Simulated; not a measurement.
## Molecular dynamics, with input and output: CH₄Be

- system: CH₄Be
- method: RKS BLYP/6-31G*

The geometry comes from this level: PBE0-D4/def2-TZVP. Figures and captions count atoms from 1; the log counts them from 0 in places.

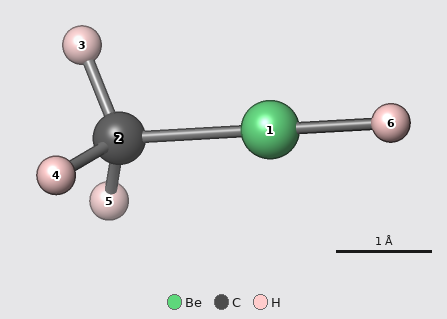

The starting structure (ball-and-stick view, seen at a tilt; atoms are numbered from 1 in the order of the input). Sticks mark near contacts.

The input:
```yaml
crystal:
  periodic: [false, false, false]
  atoms:
    - {symbol: Be, position_ang: [-0.006264, 0.003466, -1.098431]}
    - {symbol: C, position_ang: [0.002734, -0.001056, 0.576726]}
    - {symbol: H, position_ang: [-0.440409, 0.911054, 0.992577]}
    - {symbol: H, position_ang: [1.019443, -0.073538, 0.979862]}
    - {symbol: H, position_ang: [-0.563079, -0.845572, 0.986682]}
    - {symbol: H, position_ang: [-0.012426, 0.005637, -2.437426]}
basis:
  gaussian: {orbitals: "6-31G*"}
hamiltonian: {xc: {name: BLYP}}
md: {timestep: 0.5 fs, n_steps: 15, ensemble: nvt_langevin, temperature: 700, initial_velocities: maxwell_boltzmann, friction: 0.01, seed: 959}
scf: {omitted_lower_state_checks: [starts]}
```

Hardware: 4 threads of AMD EPYC, 23 GiB of memory available, shared host.

Launched with:
```bash
dft run in.yaml --threads 4 --pin off --events-out ev --progress --plain --max-ram 3916MiB
```

The program's output:
```
Functional definition: BLYP
  name "BLYP"
  cite "Becke, Phys. Rev. A 38, 3098 (1988) doi:10.1103/PhysRevA.38.3098"
  cite "Lee, Yang & Parr, Phys. Rev. B 37, 785 (1988) doi:10.1103/PhysRevB.37.785"
  parameter beta = 0.0042
  parameter a = 0.04918
  parameter b = 0.132
  parameter c = 0.2533
  parameter d = 0.349
  exchange = b88_x(beta = beta)
  correlation = lyp_c(a = a, b = b, c = c, d = d)
these checks for a lower state are left out or cut short: starts
480 factors; their error is unknown
mean field evaluation 1: about -1494.7448 eV, gradient 5.5e1 eV
mean field evaluation 2: about -1484.8908 eV, gradient 7.5e1 eV
mean field evaluation 4: about -1502.0352 eV, gradient 1.4e0 eV
mean field evaluation 8: about -1502.0120 eV, gradient 2.8e-2 eV
mean field -1502.01200627 eV, -55.1979231299 hartree, gradient 2.4e-5 eV, S^2 0.000000; 0 other end points of the search recorded, 0 dependent functions left out
the calculation of the forces begins
reference -1502.01225237 eV, -55.1979321740 hartree; 7, 7 occupied and 31, 31 virtual orbitals, 480 factors
md step     0: t =     0.00 fs  T =   583.3 K  F+E_penalty+E_count = -1502.01200627 eV  E_kin = 0.452410 eV  (20 SCF iters)
these checks for a lower state are left out or cut short: starts, cluster_reference, orbital_swaps, neighbouring_geometries, increment
480 factors; their error is unknown
mean field evaluation 16: about -1502.0061 eV, gradient 2.0e-1 eV
mean field -1502.00622173 eV, -55.1977105523 hartree, gradient 2.2e-5 eV, S^2 0.000000; 0 other end points of the search recorded, 0 dependent functions left out
[... from here on the field's lines of each further geometry are left out, up to the last ...]
md step     1: t =     0.50 fs  T =   532.1 K  F+E_penalty+E_count = -1502.00622173 eV  E_kin = 0.412713 eV  (25 SCF iters)
md step     2: t =     1.00 fs  T =   556.5 K  F+E_penalty+E_count = -1501.98501555 eV  E_kin = 0.431620 eV  (25 SCF iters)
md step     3: t =     1.50 fs  T =   483.8 K  F+E_penalty+E_count = -1501.95243135 eV  E_kin = 0.375253 eV  (25 SCF iters)
md step     4: t =     2.00 fs  T =   442.7 K  F+E_penalty+E_count = -1501.91591011 eV  E_kin = 0.343341 eV  (25 SCF iters)
md step     5: t =     2.50 fs  T =   390.8 K  F+E_penalty+E_count = -1501.88064223 eV  E_kin = 0.303102 eV  (25 SCF iters)
md step     6: t =     3.00 fs  T =   388.9 K  F+E_penalty+E_count = -1501.85207099 eV  E_kin = 0.301597 eV  (25 SCF iters)
md step     7: t =     3.50 fs  T =   383.6 K  F+E_penalty+E_count = -1501.83222728 eV  E_kin = 0.297529 eV  (25 SCF iters)
md step     8: t =     4.00 fs  T =   365.1 K  F+E_penalty+E_count = -1501.82186278 eV  E_kin = 0.283152 eV  (26 SCF iters)
md step     9: t =     4.50 fs  T =   327.9 K  F+E_penalty+E_count = -1501.82151918 eV  E_kin = 0.254314 eV  (26 SCF iters)
md step    10: t =     5.00 fs  T =   321.3 K  F+E_penalty+E_count = -1501.82982058 eV  E_kin = 0.249222 eV  (25 SCF iters)
md step    11: t =     5.50 fs  T =   309.3 K  F+E_penalty+E_count = -1501.84222607 eV  E_kin = 0.239875 eV  (25 SCF iters)
md step    12: t =     6.00 fs  T =   345.0 K  F+E_penalty+E_count = -1501.85392589 eV  E_kin = 0.267553 eV  (25 SCF iters)
md step    13: t =     6.50 fs  T =   339.4 K  F+E_penalty+E_count = -1501.86070910 eV  E_kin = 0.263232 eV  (26 SCF iters)
md step    14: t =     7.00 fs  T =   336.8 K  F+E_penalty+E_count = -1501.86020455 eV  E_kin = 0.261240 eV  (26 SCF iters)
the calculation of the forces begins
reference -1501.85430234 eV, -55.1921276177 hartree; 7, 7 occupied and 31, 31 virtual orbitals, 480 factors
these checks for a lower state are left out or cut short: starts
480 factors; their error is unknown
mean field -1501.85405339 eV, -55.1921184687 hartree, gradient 2.5e-5 eV, S^2 0.000000; 0 other end points of the search recorded, 0 dependent functions left out
the calculation of the forces begins
reference -1501.85430234 eV, -55.1921276177 hartree; 7, 7 occupied and 31, 31 virtual orbitals, 480 factors
md step    15: t =     7.50 fs  T =   307.2 K  F+E_penalty+E_count = -1501.85405339 eV  E_kin = 0.238236 eV  (10 SCF iters)
```

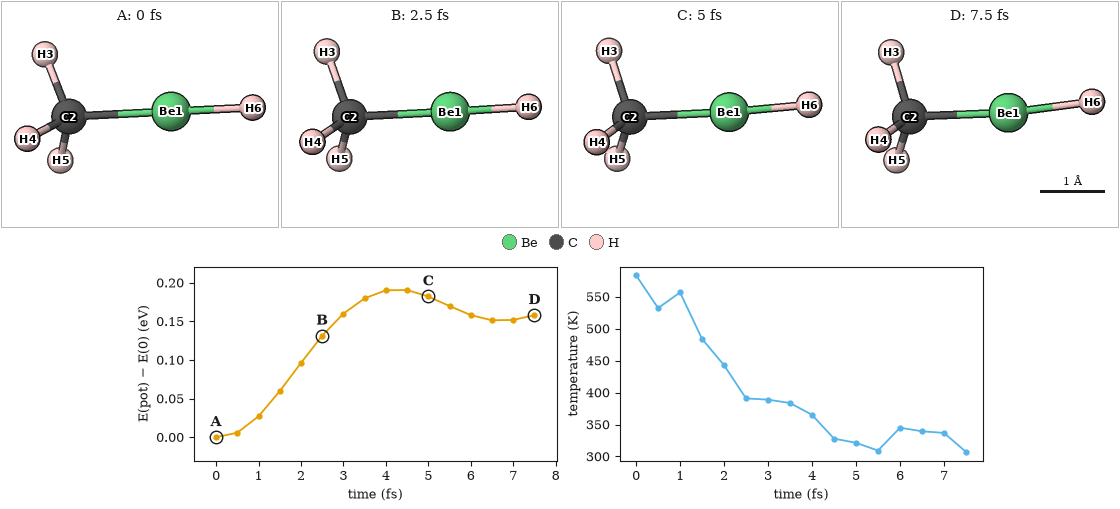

Frames of the molecular dynamics (ball-and-stick, seen at a tilt) above the curves, on which the letters mark them. The trajectory kept here has 16 frames over 7.5 fs. The temperature starts at 583 K, ranges from 307 to 583 K and averages 332 K over the second half. The potential energy ends 0.158 eV above its first value. After an unweighted best fit of the last frame on the first, the root-mean-square displacement is 0.10 Å.

```
Total energy: -1501.85430234 eV, -55.1921276177 hartree
Atom 0 at    -0.033708    -0.034349    -1.066147 Å, force    -0.789056    -0.123685    -1.099310 eV/Å
Atom 1 at     0.031083     0.004648     0.569694 Å, force    -0.479690    -0.886586    -0.015168 eV/Å
Atom 2 at    -0.482119     0.910176     0.908752 Å, force     0.290831     0.378264     0.368507 eV/Å
Atom 3 at     1.117819     0.012020     0.712680 Å, force     0.267091     0.254649     0.839969 eV/Å
Atom 4 at    -0.435107    -0.861241     1.110813 Å, force     0.442383     0.392315    -0.278938 eV/Å
Atom 5 at    -0.266321     0.001440    -2.399240 Å, force     0.268441    -0.014957     0.184940 eV/Å
Dipole moment:     0.092080     0.002586     0.144071 e Å
Checks for a lower state left out: starts
```

Trajectory as extended XYZ (Å, eV, eV/Å), 16 frames, from step=0 to step=15:
```
6
Properties=species:S:1:pos:R:3:forces:R:3 step=0 time_fs=0.0 energy=-1502.01201 temperature=583.3
Be   -0.0063    0.0035   -1.0984   -0.0009   0.0003  -0.1876
C     0.0027   -0.0011    0.5767   -0.0003  -0.0007  -0.3149
H    -0.4404    0.9111    0.9926   -0.1307   0.2691   0.1572
H     1.0194   -0.0735    0.9799    0.2988  -0.0211   0.1549
H    -0.5631   -0.8456    0.9867   -0.1665  -0.2483   0.1567
H    -0.0124    0.0056   -2.4374   -0.0003   0.0007   0.0337
6
Properties=species:S:1:pos:R:3:forces:R:3 step=1 time_fs=0.5 energy=-1502.00622 temperature=532.1
Be   -0.0072    0.0022   -1.0964   -0.0564  -0.0116   0.0273
C     0.0038   -0.0007    0.5751    0.1379   0.3721  -0.2384
H    -0.4578    0.9160    0.9883    0.1121   0.0230   0.0666
H     1.0360   -0.0735    0.9577    0.0564   0.0727   0.1580
H    -0.5515   -0.8388    0.9922   -0.2646  -0.4610   0.2373
H    -0.0273    0.0019   -2.4168    0.0146   0.0048  -0.2508
6
Properties=species:S:1:pos:R:3:forces:R:3 step=2 time_fs=1.0 energy=-1501.98502 temperature=556.5
Be   -0.0081    0.0011   -1.0944   -0.1095  -0.0222   0.2375
C     0.0051   -0.0001    0.5734    0.2734   0.7282  -0.1619
H    -0.4744    0.9212    0.9854    0.3520  -0.2124  -0.0257
H     1.0529   -0.0731    0.9355   -0.1962   0.1566   0.1653
H    -0.5411   -0.8321    0.9975   -0.3449  -0.6584   0.3158
H    -0.0435   -0.0022   -2.3975    0.0251   0.0081  -0.5310
6
Properties=species:S:1:pos:R:3:forces:R:3 step=3 time_fs=1.5 energy=-1501.95243 temperature=483.8
Be   -0.0088   -0.0001   -1.0920   -0.1630  -0.0302   0.3953
C     0.0064    0.0005    0.5720    0.3721   1.0414  -0.0976
H    -0.4905    0.9263    0.9832    0.5819  -0.4270  -0.1136
H     1.0694   -0.0718    0.9122   -0.4270   0.2282   0.1917
H    -0.5318   -0.8261    1.0032   -0.3964  -0.8223   0.3837
H    -0.0605   -0.0058   -2.3817    0.0324   0.0099  -0.7595
6
Properties=species:S:1:pos:R:3:forces:R:3 step=4 time_fs=2.0 energy=-1501.91591 temperature=442.7
Be   -0.0098   -0.0011   -1.0899   -0.2168  -0.0403   0.4986
C     0.0078    0.0009    0.5708    0.3567   1.2633  -0.0458
H    -0.5065    0.9307    0.9809    0.7964  -0.6157  -0.1913
H     1.0831   -0.0698    0.8878   -0.5786   0.2869   0.2510
H    -0.5241   -0.8225    1.0101   -0.3953  -0.9062   0.4126
H    -0.0775   -0.0086   -2.3699    0.0376   0.0119  -0.9252
6
Properties=species:S:1:pos:R:3:forces:R:3 step=5 time_fs=2.5 energy=-1501.88064 temperature=390.8
Be   -0.0108   -0.0023   -1.0880   -0.2689  -0.0519   0.5760
C     0.0094    0.0012    0.5698    0.2921   1.3583   0.0073
H    -0.5203    0.9331    0.9784    0.9702  -0.7449  -0.2455
H     1.0950   -0.0671    0.8641   -0.6886   0.3341   0.3195
H    -0.5171   -0.8211    1.0188   -0.3454  -0.9094   0.3990
H    -0.0950   -0.0102   -2.3602    0.0407   0.0138  -1.0563
6
Properties=species:S:1:pos:R:3:forces:R:3 step=6 time_fs=3.0 energy=-1501.85207 temperature=388.9
Be   -0.0122   -0.0043   -1.0857   -0.3201  -0.0647   0.5882
C     0.0111    0.0015    0.5691    0.2166   1.3384   0.0725
H    -0.5308    0.9338    0.9755    1.0955  -0.8105  -0.2741
H     1.1058   -0.0634    0.8414   -0.7747   0.3714   0.3855
H    -0.5098   -0.8213    1.0299   -0.2618  -0.8502   0.3510
H    -0.1127   -0.0112   -2.3535    0.0446   0.0156  -1.1230
6
Properties=species:S:1:pos:R:3:forces:R:3 step=7 time_fs=3.5 energy=-1501.83223 temperature=383.6
Be   -0.0144   -0.0064   -1.0830   -0.3723  -0.0828   0.5062
C     0.0131    0.0017    0.5684    0.1156   1.2585   0.1438
H    -0.5387    0.9336    0.9713    1.1861  -0.8390  -0.2842
H     1.1145   -0.0588    0.8200   -0.8126   0.4028   0.4522
H    -0.5014   -0.8221    1.0429   -0.1694  -0.7580   0.2831
H    -0.1311   -0.0125   -2.3507    0.0527   0.0186  -1.1011
6
Properties=species:S:1:pos:R:3:forces:R:3 step=8 time_fs=4.0 energy=-1501.82186 temperature=365.1
Be   -0.0170   -0.0086   -1.0804   -0.4269  -0.1034   0.3517
C     0.0153    0.0020    0.5675   -0.0192   1.1246   0.2129
H    -0.5437    0.9328    0.9651    1.2373  -0.8311  -0.2742
H     1.1203   -0.0532    0.7998   -0.7875   0.4243   0.5223
H    -0.4930   -0.8236    1.0563   -0.0701  -0.6364   0.1992
H    -0.1498   -0.0131   -2.3513    0.0663   0.0221  -1.0117
6
Properties=species:S:1:pos:R:3:forces:R:3 step=9 time_fs=4.5 energy=-1501.82152 temperature=327.9
Be   -0.0199   -0.0118   -1.0779   -0.4815  -0.1174   0.1585
C     0.0177    0.0023    0.5666   -0.1869   0.9389   0.2711
H    -0.5442    0.9313    0.9586    1.2386  -0.7852  -0.2473
H     1.1229   -0.0466    0.7811   -0.6912   0.4279   0.5950
H    -0.4855   -0.8263    1.0683    0.0367  -0.4875   0.1054
H    -0.1674   -0.0125   -2.3543    0.0844   0.0232  -0.8826
6
Properties=species:S:1:pos:R:3:forces:R:3 step=10 time_fs=5.0 energy=-1501.82982 temperature=321.3
Be   -0.0230   -0.0156   -1.0759   -0.5321  -0.1240  -0.0311
C     0.0201    0.0026    0.5665   -0.3167   0.7103   0.2826
H    -0.5395    0.9283    0.9526    1.1775  -0.6828  -0.1950
H     1.1243   -0.0388    0.7645   -0.5679   0.4147   0.6582
H    -0.4778   -0.8302    1.0784    0.1339  -0.3397   0.0210
H    -0.1837   -0.0112   -2.3591    0.1052   0.0215  -0.7358
6
Properties=species:S:1:pos:R:3:forces:R:3 step=11 time_fs=5.5 energy=-1501.84223 temperature=309.3
Be   -0.0256   -0.0193   -1.0739   -0.5805  -0.1269  -0.2302
C     0.0227    0.0030    0.5669   -0.4082   0.4442   0.2629
H    -0.5314    0.9245    0.9458    1.0667  -0.5347  -0.1176
H     1.1248   -0.0296    0.7507   -0.4272   0.3915   0.7100
H    -0.4696   -0.8351    1.0875    0.2197  -0.1916  -0.0558
H    -0.1990   -0.0081   -2.3653    0.1296   0.0175  -0.5692
6
Properties=species:S:1:pos:R:3:forces:R:3 step=12 time_fs=6.0 energy=-1501.85393 temperature=345.0
Be   -0.0277   -0.0230   -1.0716   -0.6310  -0.1287  -0.4651
C     0.0252    0.0035    0.5672   -0.4679   0.1256   0.2403
H    -0.5211    0.9207    0.9364    0.9126  -0.3461  -0.0138
H     1.1243   -0.0196    0.7395   -0.2757   0.3627   0.7505
H    -0.4615   -0.8410    1.0955    0.3022  -0.0248  -0.1354
H    -0.2149   -0.0041   -2.3729    0.1598   0.0112  -0.3765
6
Properties=species:S:1:pos:R:3:forces:R:3 step=13 time_fs=6.5 energy=-1501.86071 temperature=339.4
Be   -0.0297   -0.0267   -1.0694   -0.6823  -0.1303  -0.6965
C     0.0275    0.0041    0.5677   -0.4820  -0.2317   0.1919
H    -0.5091    0.9166    0.9260    0.7178  -0.1113   0.1123
H     1.1234   -0.0082    0.7296   -0.1240   0.3266   0.7832
H    -0.4535   -0.8477    1.1023    0.3770   0.1431  -0.2077
H    -0.2318   -0.0012   -2.3812    0.1934   0.0036  -0.1831
6
Properties=species:S:1:pos:R:3:forces:R:3 step=14 time_fs=7.0 energy=-1501.86020 temperature=336.8
Be   -0.0318   -0.0304   -1.0676   -0.7368  -0.1294  -0.9079
C     0.0294    0.0044    0.5687   -0.5013  -0.5741   0.1054
H    -0.4962    0.9130    0.9172    0.5104   0.1281   0.2392
H     1.1209    0.0026    0.7201    0.0690   0.2896   0.8172
H    -0.4447   -0.8550    1.1076    0.4283   0.2907  -0.2605
H    -0.2489    0.0002   -2.3901    0.2303  -0.0049   0.0065
6
Properties=species:S:1:pos:R:3:forces:R:3 step=15 time_fs=7.5 energy=-1501.85405 temperature=307.2
Be   -0.0337   -0.0343   -1.0661   -0.7891  -0.1237  -1.0993
C     0.0311    0.0046    0.5697   -0.4797  -0.8866  -0.0152
H    -0.4821    0.9102    0.9088    0.2908   0.3783   0.3685
H     1.1178    0.0120    0.7127    0.2671   0.2546   0.8400
H    -0.4351   -0.8612    1.1108    0.4424   0.3923  -0.2789
H    -0.2663    0.0014   -2.3992    0.2684  -0.0150   0.1849
```

Results in brief:

| quantity | value |
| --- | --- |
| outcome | finished |
| mean temperature over the second half | 332 K |
| trajectory | 15 steps, 7.5 fs |
| ensemble | nvt_langevin |
| temperature in the input | 700 K |
| time step | 0.5 fs |
| potential energy (last step) | −1501.8543 eV |
| SCF solution under orbital rotations (last step) | stable |
| largest force (length of the vector) (last step) | 1.359 eV/Å |
| dipole moment (last step) | 0.82 D |
| wall time | 2.4 s (CPU time 7.8 s) |
| peak memory | 0.12 GiB |

Remarks:

So short a trajectory is not equilibrated. The logged temperature at the start can lie below the typed one, since it is counted over all degrees of freedom. The temperature stays far from the 700 K of the thermostat over the second half: the run isn't equilibrated.
